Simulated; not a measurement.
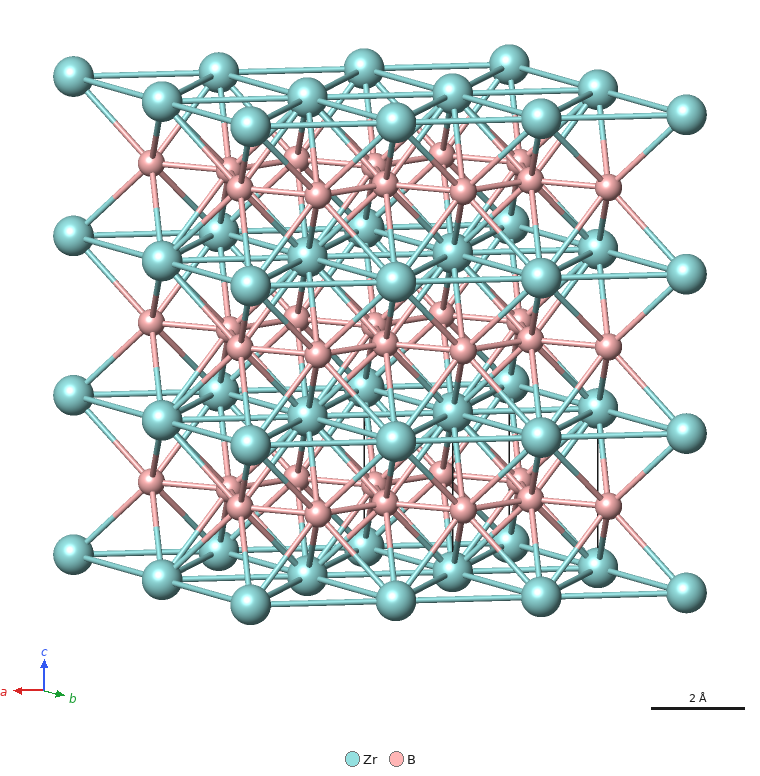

*The structure as given in the input (ball-and-stick view of the cell of the calculation, repeated 3 × 2 × 3, seen at an oblique angle).*

**Run report: ZrB2, field-gradient calculation**

System: ZrB2 (P6/mmm, 3 atoms in the cell).
Method: DFT, PBE, plane waves, PAW, no spin polarisation.

The structure derives from an entry of the Crystallography Open Database.

Input file
```yaml
crystal:
  lattice:
    - [3.17, 0.0, 0.0]
    - [-1.585, 2.74530053, 0.0]
    - [0.0, 0.0, 3.533]
  atoms:
    - { symbol: Zr, position: [0.0, 0.0, 0.0] }
    - { symbol: B, position: [0.3333333333, 0.6666666667, 0.5] }
    - { symbol: B, position: [0.6666666667, 0.3333333333, 0.5] }
  symmetry: { detect: false }
kpoints:
  mp_grid: { grid: [17, 17, 13] }
scf:
  occupations: { method: methfessel_paxton, width: 0.005 }
hamiltonian:
  xc: pbe
  pseudopotentials: { kind: paw }
output:
  forces: true
  stress: true
  populations: true
  efg:
    quadrupole_moments_barn: { Zr: -0.176, B: 0.04059 }
    contact_densities: true
```

Launch command:
```bash
dft run input.yaml --threads 4 --pin off --max-ram 10240MiB --backend cpu --events-out ev --progress --plain --runs-dir out
```

Output
```
Zr: output.efg is read without spin–orbit coupling, which moves field gradients at and beside such atoms by some per cent and up to a factor of two; PAW files take it under magnetization.noncollinear and magnetization.spin_orbit
Engine: dft, x86_64-unknown-linux-gnu
Pseudopotentials: kind: paw
Pseudopotential: Zr, paw, valence charge 12, recommended cutoff 420 eV (normal), Zr.paw
Pseudopotential: B, paw, valence charge 3, recommended cutoff 420 eV (normal), B.paw
Functional definition: PBE
  parameter kappa = 0.804
  parameter beta = 0.06672455060314922
  exchange = pbe_x(kappa = kappa, mu = beta*pi^2/3)
  correlation = pbe_c(beta = beta)
Crystal: 3 atoms, lattice volume = 30.746 Å³
Basis set: ecut = 420 eV, 575 PW (Γ), exchange–correlation on 48×48×48 points (8 copies of the dense FFT grid, shifted against one another)
Bands: 13, of which v1, the nominal top of the filled ones, is band 9 counted from 1 (8 counted from 0)
Symmetry: 1 space group operations
k-points: 1879 of 3757 (time reversal used)
Non-local potential: Zr, projectors of the file, l = 0: 3, l = 1: 2, l = 2: 2, l = 3: 2
Non-local potential: B, projectors of the file, l = 0: 2, l = 1: 2, l = 2: 1
PAW form: soft (Blöchl's): semilocal exchange-correlation on the pseudo side does not see the compensation charge
PAW one-centre angular grid: Zr, 590 points (default); XC on 64 Gauss nodes
PAW one-centre angular grid: B, 110 points (default); XC on 64 Gauss nodes
Initial density: superposition of atomic densities (neutral atoms: chi_scale 0, normalization atom), corrected by the library's trained network
Initial wavefunctions: pseudopotential atomic-orbital guess
Functional: x = pbe(κ = 0.804, μ = 0.2195149727645171), c = pbe(β = 0.06672455060314922)
SCF iter   1: F=—  HF=-4498.722171 eV  |F-HF|=—  |Δ(HF+E_count)|=         —  Δρ=1.51e-3  dr2=6.95e-4  ethr=1.77e-3  ⟨swp⟩=5.7  Hψ=123510  notcnv=0
preconditioner: auto → none  [metal: Δε(μ)=0.000 eV  Ē_g=8.843 eV  σ=0.005 eV  W_gap=0.00  n_scr=8 (ndim 8)  ℏωp=21.2 eV  f_vac=0.000  D(μ)=2.16/eV (n_scr^D=22)  sad-step TF]
SCF iter   2: F=—  HF=-4498.722112 eV  |F-HF|=—  |Δ(HF+E_count)|=   5.96e-5  S|Δr|=    0.00e0  Δρ=8.05e-4  dr2=2.05e-4  ethr=3.86e-6  ⟨swp⟩=2.5  Hψ=60952  notcnv=0  defer=33
SCF iter   3: F=—  HF=-4498.722125 eV  |F-HF|=—  |Δ(HF+E_count)|=   1.34e-5  S|Δr|=    0.00e0  Δρ=3.12e-4  dr2=3.61e-5  ethr=1.14e-6  ⟨swp⟩=2.0  Hψ=41251  notcnv=0  defer=33
SCF iter   4: F=—  HF=-4498.722125 eV  |F-HF|=—  |Δ(HF+E_count)|=   3.56e-7  S|Δr|=    0.00e0  Δρ=9.49e-5  dr2=1.65e-6  ethr=2.00e-7  ⟨swp⟩=2.9  Hψ=47603  notcnv=0  defer=33
SCF iter   5: F=-4498.722125 eV  HF=-4498.722125 eV  |F-HF|=5.36e-8  |Δ(HF+E_count)|=   3.39e-7  S|Δr|=    0.00e0  Δρ=1.66e-5  dr2=6.82e-8  ethr=5.56e-10  ⟨swp⟩=2.9  Hψ=96706  notcnv=0
SCF 1 converged in 5 iterations: F = -4498.722125 eV  dr2 = 6.82e-8
  greatest PAW one-centre occupation: 0.996 electrons in one spin orbital (limit 2), on the Zr atom at site 0 (counted from 0), in its partial waves of l = 0
```

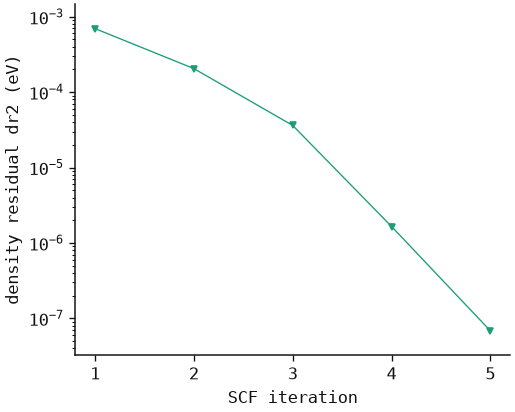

*Convergence of the self-consistent field: density residual dr2 against the SCF iteration.*

The residual falls at every step.

```
SCF converged after 5 iterations
Stability not checked: this state was not tested for a lower state beside it, because cold or Methfessel-Paxton smearing, or corrected tetrahedra, fill the levels in a way that the test cannot read (fill_not_monotonic; see scf.lower_state_search)
Free energy (F): -4498.722125 eV
Harris-Foulkes:  -4498.722125 eV  (|F-HF|=5.36e-8)
Internal energy: -4498.722116 eV  (E = F + TS)
E sigma→0 (E₀):  -4498.722123 eV
Entropy (-TS):   -0.000009 eV (-0.003 meV/atom)
Fermi energy:    15.884702 eV
Step filling:    the computed levels leave a gap of 0.0000 eV = 0.0 smearing widths at the electron count; against every level under it full and every level over it empty, smearing changes F+E_penalty+E_count by -9.01e-3 meV and its σ→0 estimate by -6.76e-3 meV
--- Per-component energies (eV) ---
  E_band       = -25.233057
  E_kinetic    = 435.187109
  E_local      = -556.526466  (includes V_loc(G=0)·N_el)
  E_nonlocal   = 100.569083
  E_hartree    = 176.085804
  E_xc         = -228.959390
  E_vxc        = -271.356180  (∫ρ·V_xc dr)
  E_paw        = -3110.893653  (= ΣΔE_a)
  E_vpaw       = -85.283732  (= ΣTr[D̂ρ^β])
  E_aug_tail   = 0.000017  (compensation charges beyond the density's cutoff)
  E_ewald      = -1314.184620
  E_smearing   = -0.000009  (= −TS)
  E_closure    = -0.000000  (closes the sum)
  Σ components = -4498.722125   (vs F -4498.722125, Δ=0.00e0)
--- Forces (eV/Å), atoms counted from 1 ---
  atom   1  Zr     0.00000001    -0.00000002     0.00000028
  atom   2  B     -0.00000020    -0.00000016    -0.00000011
  atom   3  B      0.00000020     0.00000015    -0.00000027
  max |Σ_I F_I| component: 9.26e-8 eV/Å
--- Stress (GPa, compression-positive) ---
        0.569522      -0.000001       0.000000
       -0.000001       0.569521      -0.000002
        0.000000      -0.000002       1.108181
  P = ⅓ Tr σ = 0.7491 GPa (7.491 kbar)
--- PAW observables at the nuclei: V_zz in 10²¹ V/m², potentials from the cell's mean, atoms counted from 1 ---
  atom   1  Zr V_zz =    +4.578181   η = 0.0000   by run symmetry: not_imposed   C_q = -19.4832 MHz
            electrostatic potential = -5930.186762 V   contact ρ = 490515.267705 e/Å³
  atom   2  B  V_zz =    +0.056171   η = 0.0000   by run symmetry: not_imposed   C_q = +0.0551 MHz
            electrostatic potential = -332.729855 V   contact ρ = 486.110393 e/Å³
  atom   3  B  V_zz =    +0.056172   η = 0.0000   by run symmetry: not_imposed   C_q = +0.0551 MHz
            electrostatic potential = -332.729854 V   contact ρ = 486.110392 e/Å³
--- Band table (eV; the first three rows and the last of 1879) ---
  k-point 0: bands = ["-32.8283", "-11.0206", "-10.4626", "-10.4626", "3.0609", "13.1637", "13.1637", "13.2127", "13.4471", "19.1917", "19.1917", "19.9697", "19.9697"]
  k-point 1: bands = ["-32.8272", "-11.0424", "-10.4612", "-10.4612", "3.1489", "12.5036", "13.2194", "13.2194", "14.1273", "18.7079", "18.7079", "19.7859", "19.7859"]
  k-point 2: bands = ["-32.8241", "-11.1019", "-10.4571", "-10.4571", "3.4026", "11.6617", "13.3846", "13.3846", "14.9001", "17.9349", "17.9349", "19.2909", "19.2909"]
  k-point 1878: bands = ["-32.7137", "-11.3577", "-10.8683", "-10.6876", "6.3326", "7.8752", "12.0625", "12.1795", "13.6203", "17.1755", "19.1138", "19.8893", "21.0249"]
--- Löwdin populations: 3 sites ---
  site symbol       q [e]
     0     Zr     11.2648
     1      B      3.3516
     2      B      3.3516
  spilling = 0.001773 (of n_electrons = 18.000000)
```

Key numbers

| quantity | value |
| --- | --- |
| outcome | converged |
| space group (tolerance 0.01 Å) | P6/mmm (191) |
| electrons treated | 18 |
| free energy | −4498.7221 eV |
| Fermi energy | 15.885 eV |
| pressure | 0.75 GPa |
| field gradient V_zz (10²¹ V/m²) | Zr 4.58, B 0.0562, B 0.0562 |
| largest force (length of the vector) | under 0.001 eV/Å |
| hardware | 4 threads of Intel Xeon @ 2.90GHz (Ice Lake), 64 GiB of memory available, shared host |
| wall time | 15 s (CPU time 55 s) |
| peak memory | 1.2 GiB |

Notes

Settings chosen away from the usual ones: scf.occupations.method = "methfessel_paxton", scf.occupations.width = 0.005, crystal.symmetry = {"detect": false}. Warnings of the run: the field gradients leave out spin–orbit coupling.
